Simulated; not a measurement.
**Single-point calculation, with input and output: Cu**

The run: single-point calculation of Cu (8 atoms in the cell). Method and program: DFT r2SCAN, scalar-relativistic, plane waves, PAW, no spin polarisation.

The structure derives from a Materials Project entry. It belongs to a series of runs on one base structure; here: atom 2 moved 0.15 A. Figures and captions count atoms from 1; the log counts them from 0 in places.

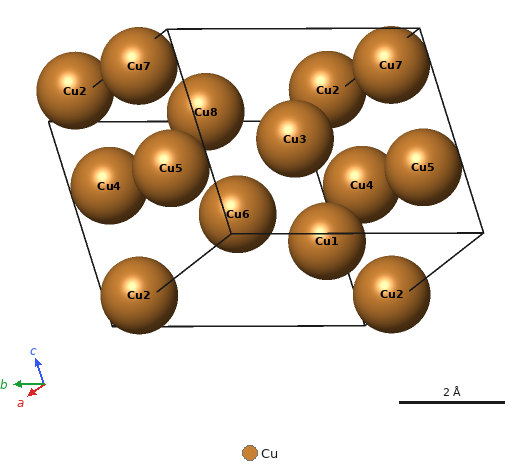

The input geometry (spheres-only view of the cell of the calculation, seen at an oblique angle; atoms are numbered from 1 in the order of the input). An atom can appear more than once, as a periodic image.

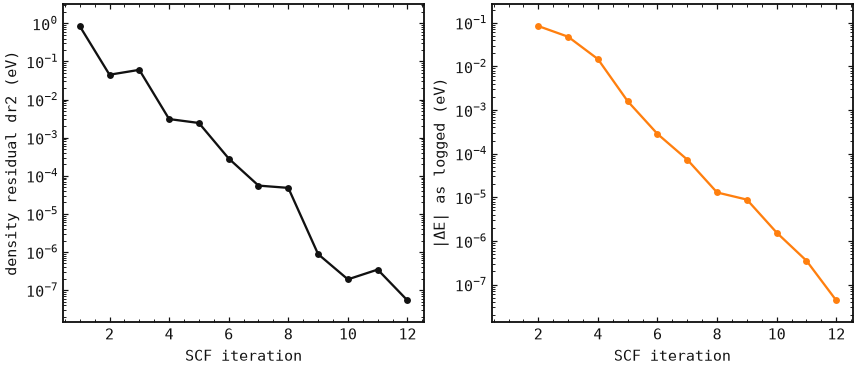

Convergence of the self-consistent field: density residual dr2 and size of the energy change against the SCF iteration. The residual falls almost steadily, with no more than small rises.

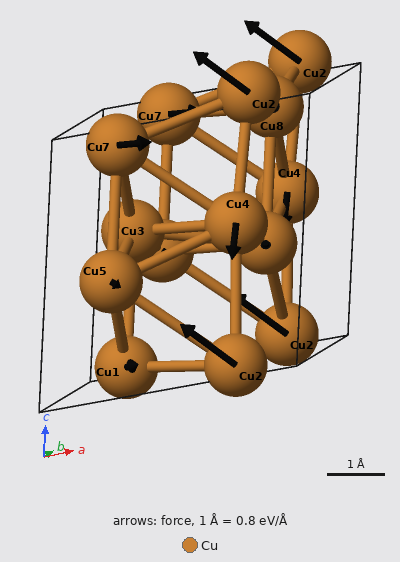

Forces on the atoms as black arrows (ball-and-stick view of the cell of the calculation, seen slightly off an axis; atoms are numbered from 1 in the order of the input); the smallest are left out. The largest act on Cu2 (1.02 eV/Å); Cu4 (0.54 eV/Å); Cu7 (0.52 eV/Å). The geometry is not a stationary point of this energy.

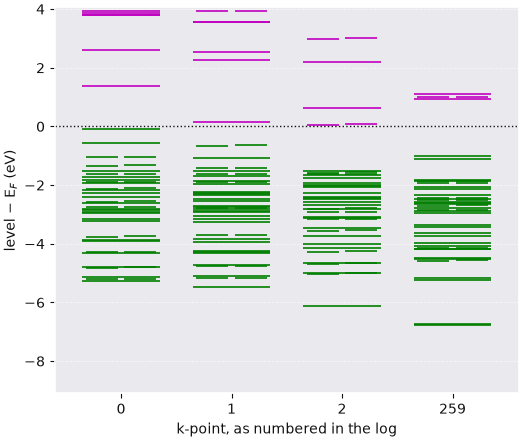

Kohn–Sham levels near the Fermi level (dotted) at the few k-points that the log prints; levels within 0.02 eV of each other stand side by side. The system is metallic on the full mesh.

The input and output of the run follow.

Input file
```yaml
crystal:
  lattice:
    - [1.2192992035, 3.9775942642, -2.4770877153]
    - [1.2192992035, 3.9775942642, 2.4770877153]
    - [4.8771968142, 0.0, 0.0]
  atoms:
    - { symbol: Cu, position: [0.2381771162, 0.4906782811, 0.0700589085] }
    - { symbol: Cu, position: [0.7620546531, 0.9945464988, 0.0449404077] }
    - { symbol: Cu, position: [0.2381771162, 0.4906782811, 0.5700589085] }
    - { symbol: Cu, position: [0.7381771162, 0.9906782811, 0.5700589085] }
    - { symbol: Cu, position: [0.2558534996, 0.0083546645, 0.4362207167] }
    - { symbol: Cu, position: [0.7558534996, 0.5083546645, 0.4362207167] }
    - { symbol: Cu, position: [0.2558534996, 0.0083546645, 0.9362207167] }
    - { symbol: Cu, position: [0.7558534996, 0.5083546645, 0.9362207167] }
basis:
  ecutwfc: 500
kpoints:
  mp_grid: { grid: [8, 8, 8] }
hamiltonian:
  xc: r2scan
scf:
  occupations: { method: gaussian, width: 0.15 }
output:
  forces: true
  stress: true
  eigenvalues: true
```

Launched with:
```bash
dft run input.yaml --threads 2 --pin off --max-ram 5120MiB --backend cpu --events-out ev --progress --plain --runs-dir out
```

Log
```
Engine: dft, x86_64-unknown-linux-gnu
Pseudopotentials: kind: paw
Pseudopotential: Cu, paw, valence charge 19, recommended cutoff 500 eV (meta_gga), Cu.paw
Functional definition: r2SCAN
  parameter k0 = 0.174
  parameter k1 = 0.065
  parameter a1 = 4.9479
  exchange = r2scan_x(k0 = k0, k1 = k1, a1 = a1)
  correlation = r2scan_c
Crystal: 8 atoms, lattice volume = 96.109 Å³
Basis set: ecut = 500 eV, 2429 PW (Γ), exchange–correlation on 144×144×144 points (64 copies of the dense FFT grid, shifted against one another)
Bands: 92, of which v1, the nominal top of the filled ones, is band 76 counted from 1 (75 counted from 0)
Symmetry: 1 space group operations
Space group: P1 (ITA 1), of the structure as read, at distance tolerance 4.6e-5 Å
k-points: 260 of 512 (time reversal used)
Non-local potential: Cu, projectors of the file, l = 0: 3, l = 1: 2, l = 2: 3, l = 3: 1
PAW form: soft (Blöchl's): semilocal exchange-correlation on the pseudo side does not see the compensation charge
PAW frozen core: Cu, regenerated for the run's functional (the file was generated under x = pbe(κ = 0.804, μ = 0.2195149727645171), c = pbe(β = 0.06672455060314922))
PAW one-centre angular grid: Cu, 590 points (default); XC on 160 Gauss nodes
Initial density: superposition of atomic densities (neutral atoms: chi_scale 0, normalization atom), corrected by the library's trained network
Initial wavefunctions: pseudopotential atomic-orbital guess
Functional: x = r2scan, c = r2scan; τ floored in thin density (d = 2e-4 eV/Å³)
SCF iter   1: F=—  HF=-53048.729930 eV  |F-HF|=—  |Δ(HF+E_count)|=         —  Δρ=4.00e-2  dr2=8.50e-1  dr2_τ=7.14e-3  ethr=1.77e-3  ⟨swp⟩=5.0  Hψ=78379  notcnv=0  defer=416
preconditioner: auto → Kerker (q_TF=auto, 2.945 Å⁻¹)  [metal: Δε(μ)=0.006 eV  Ē_g=10.914 eV  σ=0.150 eV  W_gap=0.02  n_scr=42 (ndim 8)  ℏωp=35.5 eV  f_vac=0.000  D(μ)=2.41/eV (n_scr^D=14)]
SCF iter   2: F=—  HF=-53048.646001 eV  |F-HF|=—  |Δ(HF+E_count)|=   8.39e-2  Δρ=1.15e-2  dr2=4.49e-2  dr2_τ=9.75e-3  ethr=5.59e-4  ⟨swp⟩=2.0  Hψ=40154  notcnv=0  defer=2365
SCF iter   3: F=—  HF=-53048.598185 eV  |F-HF|=—  |Δ(HF+E_count)|=   4.78e-2  Δρ=9.44e-3  dr2=6.03e-2  dr2_τ=3.33e-4  ethr=2.95e-5  ⟨swp⟩=2.0  Hψ=43110  notcnv=0  defer=2365
SCF iter   4: F=—  HF=-53048.583493 eV  |F-HF|=—  |Δ(HF+E_count)|=   1.47e-2  Δρ=1.70e-3  dr2=3.08e-3  dr2_τ=1.04e-4  ethr=2.95e-5  ⟨swp⟩=1.1  Hψ=27389  notcnv=0  defer=2361
SCF iter   5: F=—  HF=-53048.585083 eV  |F-HF|=—  |Δ(HF+E_count)|=   1.59e-3  Δρ=1.86e-3  dr2=2.43e-3  dr2_τ=1.66e-5  ethr=2.03e-6  ⟨swp⟩=2.0  Hψ=32871  notcnv=0  defer=2361
SCF iter   6: F=—  HF=-53048.584800 eV  |F-HF|=—  |Δ(HF+E_count)|=   2.83e-4  Δρ=4.97e-4  dr2=2.84e-4  dr2_τ=3.06e-6  ethr=1.60e-6  ⟨swp⟩=2.0  Hψ=32045  notcnv=0  defer=2361
SCF iter   7: F=—  HF=-53048.584873 eV  |F-HF|=—  |Δ(HF+E_count)|=   7.29e-5  Δρ=2.24e-4  dr2=5.52e-5  dr2_τ=2.03e-7  ethr=1.87e-7  ⟨swp⟩=2.0  Hψ=32603  notcnv=0  defer=2361
SCF iter   8: F=—  HF=-53048.584885 eV  |F-HF|=—  |Δ(HF+E_count)|=   1.29e-5  Δρ=2.80e-4  dr2=4.81e-5  dr2_τ=2.56e-7  ethr=3.63e-8  ⟨swp⟩=2.0  Hψ=33066  notcnv=0  defer=2361
SCF iter   9: F=—  HF=-53048.584877 eV  |F-HF|=—  |Δ(HF+E_count)|=   8.86e-6  Δρ=4.17e-5  dr2=8.79e-7  dr2_τ=2.34e-8  ethr=3.17e-8  ⟨swp⟩=2.0  Hψ=32170  notcnv=0  defer=2361
SCF iter  10: F=—  HF=-53048.584878 eV  |F-HF|=—  |Δ(HF+E_count)|=   1.55e-6  Δρ=1.69e-5  dr2=1.91e-7  dr2_τ=2.77e-9  ethr=5.78e-10  ⟨swp⟩=2.0  Hψ=33137  notcnv=0  defer=2361
SCF iter  11: F=—  HF=-53048.584879 eV  |F-HF|=—  |Δ(HF+E_count)|=   3.52e-7  Δρ=2.38e-5  dr2=3.45e-7  dr2_τ=1.91e-9  ethr=6.58e-11  ⟨swp⟩=8.3  Hψ=110947  notcnv=0
SCF iter  12: F=-53048.584878 eV  HF=-53048.584878 eV  |F-HF|=5.36e-8  |Δ(HF+E_count)|=   4.33e-8  Δρ=9.22e-6  dr2=5.34e-8  dr2_τ=7.00e-10  ethr=6.58e-11  ⟨swp⟩=2.3  Hψ=85071  notcnv=0
SCF 1 converged in 12 iterations: F = -53048.584878 eV  dr2 = 5.34e-8
  greatest PAW one-centre occupation: 1.000 electrons in one spin orbital (limit 2), on the Cu atom at site 4 (counted from 0), in its partial waves of l = 0
SCF converged after 12 iterations
Free energy (F): -53048.584878 eV
Harris-Foulkes:  -53048.584878 eV  (|F-HF|=5.36e-8)
Internal energy: -53048.556166 eV  (E = F + TS)
E sigma→0 (E₀):  -53048.570522 eV
Entropy (-TS):   -0.028712 eV (-3.589 meV/atom)
Fermi energy:    16.233305 eV
--- Per-component energies (eV) ---
  E_band       = -3144.714514
  E_kinetic    = 2400.422353
  E_local      = -33152.437267  (includes V_loc(G=0)·N_el)
  E_nonlocal   = 3169.446883
  E_hartree    = 14651.097984
  E_xc         = -669.148681
  E_vxc        = -995.570530  (∫ρ·V_xc dr)
  E_paw        = -13431.178987  (= ΣΔE_a)
  E_vpaw       = -3940.517042  (= ΣTr[D̂ρ^β])
  E_aug_tail   = 0.001201  (compensation charges beyond the density's cutoff)
  E_vtau       = 71.780301  (kinetic-family band-sum trace: ∫τ·v_τ [+ j·A + Jᵃ·Aᵃ] dr)
  E_ewald      = -26014.350789
  E_core_change = -2.408864  (= ΣΔE_core)
  E_smearing   = -0.028712  (= −TS)
  E_closure    = 0.000000  (closes the sum)
  Σ components = -53048.584878   (vs F -53048.584878, Δ=0.00e0)
--- Forces (eV/Å), atoms counted from 1 ---
  atom   1  Cu     0.02973770    -0.01088832    -0.24248079
  atom   2  Cu     0.50274387    -0.81245811     0.36662252
  atom   3  Cu     0.00033104     0.00292771     0.00102482
  atom   4  Cu    -0.53533364    -0.02701530     0.02245034
  atom   5  Cu    -0.07901134     0.12713956    -0.08521807
  atom   6  Cu    -0.06206373     0.09714253     0.06996183
  atom   7  Cu     0.09104798     0.43313436    -0.26571095
  atom   8  Cu     0.05254663     0.19000100     0.13334933
  max |Σ_I F_I| component: 1.66e-5 eV/Å
--- Stress (GPa, compression-positive) ---
       -0.131312       0.668968      -0.074798
        0.668967       0.153100      -0.110230
       -0.074798      -0.110229       0.575244
  P = ⅓ Tr σ = 0.1990 GPa (1.990 kbar)
--- Band table (eV; the first three rows and the last of 260) ---
  k-point 0: bands = ["-100.2507", "-100.2385", "-100.2268", "-100.2216", "-100.2183", "-100.2117", "-100.2001", "-100.1928", "-56.1527", "-56.1360", "-56.1326", "-56.1075", "-56.1061", "-56.0996", "-56.0918", "-56.0698", "-56.0675", "-56.0580", "-56.0505", "-56.0426", "-56.0387", "-56.0258", "-56.0187", "-56.0174", "-56.0141", "-56.0046", "-55.9941", "-55.9855", "-55.9848", "-55.9736", "-55.9727", "-55.9698", "6.6293", "10.9554", "11.0174", "11.0305", "11.0876", "11.4235", "11.4424", "11.4530", "11.9043", "11.9368", "11.9496", "12.3111", "12.3472", "12.4776", "12.4942", "13.0246", "13.0740", "13.2890", "13.3202", "13.3674", "13.4023", "13.4702", "13.4884", "13.6229", "13.6707", "13.6819", "13.8375", "13.9726", "14.0508", "14.1155", "14.1297", "14.2949", "14.3421", "14.3487", "14.4102", "14.5125", "14.6061", "14.6198", "14.7213", "14.8873", "14.9051", "15.1984", "15.2050", "15.6631", "16.1341", "17.6057", "18.8316", "20.0185", "20.0482", "20.1120", "20.1563", "21.2672", "23.3711", "23.9848", "24.0512", "26.1460", "26.2073", "29.4049", "29.6417", "29.7093"]
  k-point 1: bands = ["-100.2505", "-100.2384", "-100.2267", "-100.2215", "-100.2185", "-100.2120", "-100.2001", "-100.1928", "-56.1523", "-56.1353", "-56.1317", "-56.1076", "-56.1051", "-56.0992", "-56.0885", "-56.0676", "-56.0652", "-56.0568", "-56.0501", "-56.0424", "-56.0383", "-56.0259", "-56.0181", "-56.0178", "-56.0141", "-56.0046", "-55.9957", "-55.9868", "-55.9854", "-55.9772", "-55.9758", "-55.9730", "6.7465", "10.7468", "11.0708", "11.0740", "11.1304", "11.4640", "11.4770", "11.4947", "11.9272", "11.9478", "11.9781", "12.2833", "12.3868", "12.5278", "12.5447", "12.9735", "13.0839", "13.1685", "13.3163", "13.3617", "13.4179", "13.4471", "13.4655", "13.5009", "13.5318", "13.6766", "13.7736", "13.8857", "13.9322", "13.9647", "13.9900", "14.2611", "14.3281", "14.3411", "14.3800", "14.5294", "14.6021", "14.6148", "14.7229", "14.8156", "14.8209", "15.1559", "15.5703", "15.5838", "16.3676", "18.4940", "18.7626", "19.7790", "19.8068", "20.1633", "20.1692", "21.3891", "23.7440", "23.9399", "23.9833", "26.0518", "26.0858", "28.4199", "30.5204", "30.5490"]
  k-point 2: bands = ["-100.2502", "-100.2382", "-100.2262", "-100.2213", "-100.2185", "-100.2129", "-100.2001", "-100.1929", "-56.1514", "-56.1336", "-56.1296", "-56.1085", "-56.1039", "-56.0985", "-56.0788", "-56.0610", "-56.0579", "-56.0523", "-56.0486", "-56.0419", "-56.0373", "-56.0263", "-56.0187", "-56.0174", "-56.0141", "-56.0046", "-56.0020", "-55.9905", "-55.9869", "-55.9861", "-55.9841", "-55.9810", "7.0936", "10.1266", "11.2151", "11.2237", "11.2490", "11.5545", "11.5648", "11.5911", "11.9603", "11.9761", "12.0902", "12.2328", "12.5017", "12.6707", "12.6886", "12.7624", "13.0753", "13.0869", "13.1149", "13.1505", "13.3117", "13.3249", "13.4030", "13.4272", "13.4448", "13.5592", "13.6548", "13.7524", "13.7769", "13.8284", "13.9772", "14.1633", "14.2161", "14.2403", "14.2995", "14.4887", "14.5644", "14.6058", "14.6151", "14.6614", "14.6639", "14.7157", "16.2919", "16.3045", "16.8634", "18.4349", "19.2168", "19.2348", "20.3089", "20.3404", "20.3922", "21.7703", "23.1861", "23.2034", "24.7431", "26.7650", "26.8859", "26.8984", "30.7301", "32.0506"]
  k-point 259: bands = ["-100.2480", "-100.2377", "-100.2254", "-100.2224", "-100.2171", "-100.2149", "-100.2018", "-100.1933", "-56.1300", "-56.1122", "-56.1038", "-56.1000", "-56.0845", "-56.0759", "-56.0684", "-56.0655", "-56.0545", "-56.0485", "-56.0460", "-56.0398", "-56.0364", "-56.0355", "-56.0292", "-56.0278", "-56.0253", "-56.0162", "-56.0147", "-56.0096", "-56.0032", "-56.0008", "-55.9982", "-55.9899", "9.4513", "9.5088", "10.9882", "11.0550", "11.6522", "11.6678", "11.7199", "11.7415", "12.0476", "12.0707", "12.1029", "12.1055", "12.1707", "12.2736", "12.4909", "12.5840", "12.8212", "12.8711", "13.2754", "13.3496", "13.3756", "13.3914", "13.4592", "13.5303", "13.5399", "13.5780", "13.6101", "13.6602", "13.7118", "13.7272", "13.7580", "13.7957", "13.8070", "13.9037", "14.0966", "14.1675", "14.3087", "14.3119", "14.3605", "14.3756", "14.3863", "14.4124", "15.1326", "15.2368", "17.1678", "17.2359", "17.2530", "17.3289", "23.7779", "23.9926", "24.3905", "24.4813", "24.5507", "24.6376", "28.7066", "28.8344", "29.0255", "29.0736", "29.2209", "29.4724"]
```

Summary

```tsv
quantity	value
outcome	converged
space group (tolerance 0.01 Å)	P1 (1)
electrons treated	152
free energy	−53048.5849 eV
Fermi energy	16.233 eV
gap on the k-point mesh	none (metallic)
pressure	0.20 GPa
largest force (length of the vector)	1.023 eV/Å
hardware	2 threads of AMD EPYC (Zen 5), 32 GiB of memory available, shared host
wall time	1.9 min (CPU time 3.8 min)
peak memory	2.1 GiB
```
